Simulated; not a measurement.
# C3H2F2S: one molecule under many settings, part 2 of 2

Gaussian basis; the settings change from run to run.

### 7 rPW86-PBE/STO-3G

Options: density fitting with def2-universal-jkfit, finite nuclei, high accuracy.

Contents of in.yaml:

```yaml
crystal:
  periodic: [false, false, false]
  atoms:
    - {symbol: F, position_ang: [0.630725, -0.695711, 2.275063]}
    - {symbol: C, position_ang: [0.235387, -0.226190, 1.122006]}
    - {symbol: C, position_ang: [0.624341, -0.464549, -0.127103]}
    - {symbol: C, position_ang: [-0.442538, 0.355340, -0.776507]}
    - {symbol: F, position_ang: [-0.021799, 1.382118, -1.557050]}
    - {symbol: S, position_ang: [-1.108280, 0.882562, 0.887375]}
    - {symbol: H, position_ang: [1.387044, -1.090273, -0.564283]}
    - {symbol: H, position_ang: [-1.212780, -0.200498, -1.315200]}
basis:
  gaussian: {orbitals: STO-3G, fitting: {mean_field: def2-universal-jkfit}, nuclear_model: gaussian}
hamiltonian: {xc: {name: rPW86-PBE}}
accuracy: high
```

The run is started by

```console
dft run in.yaml --threads 4 --pin off --events-out ev --progress --plain --max-ram 10444MiB
```

Output:

```text
Functional definition: rPW86-PBE
  name "rPW86-PBE"
  cite "Murray, Lee & Langreth, J. Chem. Theory Comput. 5, 2754 (2009) doi:10.1021/ct900365q"
  cite "Perdew, Burke & Ernzerhof, Phys. Rev. Lett. 77, 3865 (1996) doi:10.1103/PhysRevLett.77.3865"
  parent pbe
  exchange = rpw86_x
  correlation = pbe_c
543 factors; integrals over basis functions are off by at most 8.7e-3 eV
mean field evaluation 1: about -19195.2465 eV, gradient 2.3e1 eV
mean field evaluation 2: about -19188.2248 eV, gradient 5.1e1 eV
mean field evaluation 4: about -19196.8975 eV, gradient 2.0e0 eV
mean field evaluation 8: about -19196.9111 eV, gradient 4.3e-2 eV
mean field evaluation 16: about -19196.9111 eV, gradient 3.1e-7 eV
mean field -19196.91113756 eV, -705.4734721717 hartree, gradient 1.7e-8 eV, S^2 0.000000; 0 other end points of the search recorded, 0 dependent functions left out
reference -19196.91114464 eV, -705.4734724319 hartree; 27, 27 occupied and 9, 9 virtual orbitals, 543 factors
Total energy: -19196.91114464 eV, -705.4734724319 hartree
```

Run time: 1.4 s. Hardware: 4 threads of Intel Xeon 6975P-C, shared host; peak memory 0.29 GiB.

### 8 RPA/def2-mTZVP

Set apart from the defaults: a grid of angular degree 47, high accuracy.

in.yaml: that of step 7 with these lines changed.

```diff
@@ -12,4 +12,5 @@
 basis:
-  gaussian: {orbitals: STO-3G, fitting: {mean_field: def2-universal-jkfit}, nuclear_model: gaussian}
-hamiltonian: {xc: {name: rPW86-PBE}}
+  gaussian: {orbitals: def2-mTZVP, final_grid: {core_spheres: 20, valence_spheres: 16, degree: 47}}
+hamiltonian: {xc: {name: HSE06}}
+correlation: {method: rpa}
 accuracy: high
```

Launched as before.

Output:

```text
Functional definition: HSE06
  name "HSE06"
  cite "Heyd, Scuseria & Ernzerhof, J. Chem. Phys. 118, 8207 (2003) doi:10.1063/1.1564060"
  cite "Krukau, Vydrov, Izmaylov & Scuseria, J. Chem. Phys. 125, 224106 (2006) doi:10.1063/1.2404663"
  cite "Heyd & Scuseria, J. Chem. Phys. 120, 7274 (2004) doi:10.1063/1.1668634"
  cite "Ernzerhof & Perdew, J. Chem. Phys. 109, 3313 (1998) doi:10.1063/1.476928"
  cite "Perdew, Burke & Ernzerhof, Phys. Rev. Lett. 77, 3865 (1996) doi:10.1103/PhysRevLett.77.3865"
  parent pbe
  parameter a = 0.25
  parameter omega = 0.11/bohr
  # The whole range is PBE's own exchange, as in plane waves. The composition of these papers is wPBEh.
  exchange = pbe_x - a*pbe_x_sr(omega) + a*exact_x_sr(omega)
  correlation = pbe_c
2510 factors; integrals over basis functions are off by at most 4.7e-9 eV
106 factors; integrals over basis functions are off by at most 1.1e-9 eV
mean field evaluation 1: about -19393.9906 eV, gradient 5.5e1 eV
mean field evaluation 2: about -19394.3318 eV, gradient 5.5e1 eV
mean field evaluation 4: about -19400.2967 eV, gradient 1.6e1 eV
mean field evaluation 8: about -19400.9288 eV, gradient 4.0e-1 eV
mean field evaluation 16: about -19400.9407 eV, gradient 2.2e-4 eV
mean field -19400.94068970 eV, -712.9714199167 hartree, gradient 6.1e-8 eV, S^2 0.000000; 0 other end points of the search recorded, 0 dependent functions left out
10 core orbitals not correlated: weight in the atoms' cores, before any rotation towards them, 1.000 or more for the frozen orbitals, at most 0.000 for the correlated occupied ones
reference -19352.20931794 eV, -711.1805750359 hartree; 17, 17 occupied and 96, 96 virtual orbitals, 2510 factors
Total energy: -19387.06127872 eV, -712.4613609709 hartree
```

Run time: 4 s. Hardware: 4 threads of Intel Xeon 6975P-C, shared host; peak memory 0.69 GiB.

### 9 wB97X/aug-cc-pVTZ

This run has charge -1, multiplicity 2, a point charge of 1.00 e beside it.

in.yaml: that of step 8 with these lines changed.

```diff
@@ -12,5 +12,5 @@
 basis:
-  gaussian: {orbitals: def2-mTZVP, final_grid: {core_spheres: 20, valence_spheres: 16, degree: 47}}
-hamiltonian: {xc: {name: HSE06}}
-correlation: {method: rpa}
-accuracy: high
+  gaussian: {orbitals: aug-cc-pVTZ, point_charges: [{charge: 1.00, position_ang: [5.904, -0.052, -0.330]}]}
+total_charge: -1
+magnetization: {spin_polarized: true, initial_magnetization: 1}
+hamiltonian: {xc: {name: wB97X}}
```

Same command.

Output:

```text
Functional definition: wB97X
  name "wB97X"
  cite "Chai & Head-Gordon, J. Chem. Phys. 128, 084106 (2008) doi:10.1063/1.2834918"
  cite "Becke, J. Chem. Phys. 107, 8554 (1997) doi:10.1063/1.475007"
  parameter omega = 0.3/bohr
  parameter cx = 0.157706
  parameter cx1 = 0.726479
  parameter cx2 = 1.04760
  parameter cx3 = -5.70635
  parameter cx4 = 13.2794
  parameter css1 = -4.33879
  parameter css2 = 18.2308
  parameter css3 = -31.7430
  parameter css4 = 17.2901
  parameter cos1 = 2.37031
  parameter cos2 = -11.3995
  parameter cos3 = 6.58405
  parameter cos4 = -3.78132
  # The coefficients of nought are those of the uniform gas.
  exchange = spin_sum(e_x_unif_sr(omega)*poly(b97_u_x, 1 - cx, cx1, cx2, cx3, cx4)) + cx*exact_x_sr(omega)
      + exact_x_lr(omega)
  correlation = spin_sum(e_c_pw_same_spin*poly(b97_u_same, 1, css1, css2, css3, css4))
      + integral(e_c_pw_opposite_spin*poly(b97_u_opposite, 1, cos1, cos2, cos3, cos4))
1477 factors; their error is unknown
426 factors; integrals over basis functions are off by at most 2.4e-5 eV
mean field evaluation 1: about -19412.0525 eV, gradient 2.9e1 eV
mean field evaluation 2: about -19413.0035 eV, gradient 2.8e1 eV
mean field evaluation 4: about -19416.0514 eV, gradient 2.0e0 eV
mean field evaluation 8: about -19416.2243 eV, gradient 1.9e-1 eV
mean field evaluation 16: about -19416.2127 eV, gradient 1.6e-3 eV
a density is far from that of the atoms, so the factors are made again for it
2041 factors; integrals over basis functions are off by at most 6.5e-4 eV
449 factors; integrals over basis functions are off by at most 2.4e-5 eV
mean field -19416.21095524 eV, -713.5325918246 hartree, gradient 5.2e-5 eV, S^2 0.750205; 0 other end points of the search recorded, 0 dependent functions left out
reference -19416.21095330 eV, -713.5325917532 hartree; 28, 27 occupied and 298, 299 virtual orbitals, 2041 factors
Total energy: -19416.21095330 eV, -713.5325917532 hartree
```

Wall time 52 s (4 threads of Intel Xeon 6975P-C, shared host); peak memory 2.3 GiB.

⟨S²⟩ 0.750.

### 10 PBE/cc-pVTZ

This run has atoms shaken by 0.15 Å, D3(BJ) with three-body dispersion.

Contents of in.yaml:

```yaml
crystal:
  periodic: [false, false, false]
  atoms:
    - {symbol: F, position_ang: [0.673711, -0.746188, 2.313237]}
    - {symbol: C, position_ang: [0.208768, -0.449306, 1.085350]}
    - {symbol: C, position_ang: [0.618417, -0.529850, -0.416695]}
    - {symbol: C, position_ang: [-0.472692, 0.304847, -0.686686]}
    - {symbol: F, position_ang: [-0.067165, 1.151293, -1.546473]}
    - {symbol: S, position_ang: [-1.252498, 0.893059, 1.267447]}
    - {symbol: H, position_ang: [1.342414, -1.021301, -0.695785]}
    - {symbol: H, position_ang: [-1.019539, -0.350199, -1.259745]}
basis:
  gaussian: {orbitals: cc-pVTZ}
hamiltonian: {xc: {name: PBE}, dispersion: d3bjatm}
```

The command is unchanged.

Output:

```text
Functional definition: PBE
  name "PBE"
  cite "Perdew, Burke & Ernzerhof, Phys. Rev. Lett. 77, 3865 (1996) doi:10.1103/PhysRevLett.77.3865"
  parent pbe
  parameter kappa = 0.804
  parameter beta = 0.06672455060314922
  exchange = pbe_x(kappa = kappa, mu = beta*pi^2/3)
  correlation = pbe_c(beta = beta)
1172 factors; their error is unknown
mean field evaluation 1: about -19381.4991 eV, gradient 7.9e1 eV
mean field evaluation 2: about -19254.0763 eV, gradient 1.9e2 eV
mean field evaluation 4: about -19392.2167 eV, gradient 4.3e1 eV
mean field evaluation 8: about -19396.6639 eV, gradient 4.4e-1 eV
mean field evaluation 16: about -19396.6136 eV, gradient 3.1e-3 eV
mean field -19396.61362568 eV, -712.8124032469 hartree, gradient 6.6e-5 eV, S^2 0.000000; 0 other end points of the search recorded, 0 dependent functions left out
reference -19396.61365502 eV, -712.8124043251 hartree; 27, 27 occupied and 185, 185 virtual orbitals, 1172 factors
Total energy: -19396.79194666 eV, -712.8189564219 hartree
```

Wall time 0.95 s (4 threads of Intel Xeon 6975P-C, shared host); peak memory 0.27 GiB.

### 11 All runs side by side

```
            level  charge  multiplicity               geometry  functions  energy (eV)    time
      wB97/STO-3G       0             1                relaxed         36   -19173.312  0.25 s
   PBE0-DH/6-31G*       0             1                 scaled         98   -19395.284   1.9 s
    PBEsol/6-31G*       1             2                relaxed         98   -19341.728  0.95 s
   RPA/def2-TZVPD       0             1                relaxed        255   -19389.209    16 s
  HSE06/def2-SVPD       0             1                relaxed        149   -19388.579   4.7 s
 rPW86-PBE/STO-3G       0             1                relaxed         36   -19196.911   1.4 s
   RPA/def2-mTZVP       0             1                relaxed        123   -19387.061     4 s
wB97X/aug-cc-pVTZ      -1             2  relaxed, point charge        326   -19416.211    52 s
      PBE/cc-pVTZ       0             1                 shaken        212   -19396.792  0.95 s
```

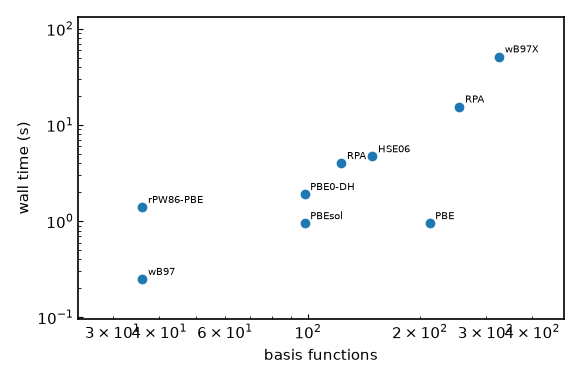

Wall time against the number of basis functions (shared host).

### 12 What came out

This closing draws on all 2 parts.

| quantity | value |
| --- | --- |
| runs | 9 |
| quickest | wB97/STO-3G, 0.25 s |
| slowest | wB97X/aug-cc-pVTZ, 52 s |
| spread of total energies, same state and geometry | 215.9 eV |

What this shows: wB97X/aug-cc-pVTZ took 206 times as long as wB97/STO-3G. The jobs differ in tasks and options as well as level. The totals spread over 216 eV; they can't be compared across methods or bases. At the PBE0-D4/def2-TZVP geometry and in the same state, runs without warnings or point charges leave forces up to 0.43 eV/Å (HSE06/def2-SVPD), against 3.5 eV/Å where the atoms were moved.
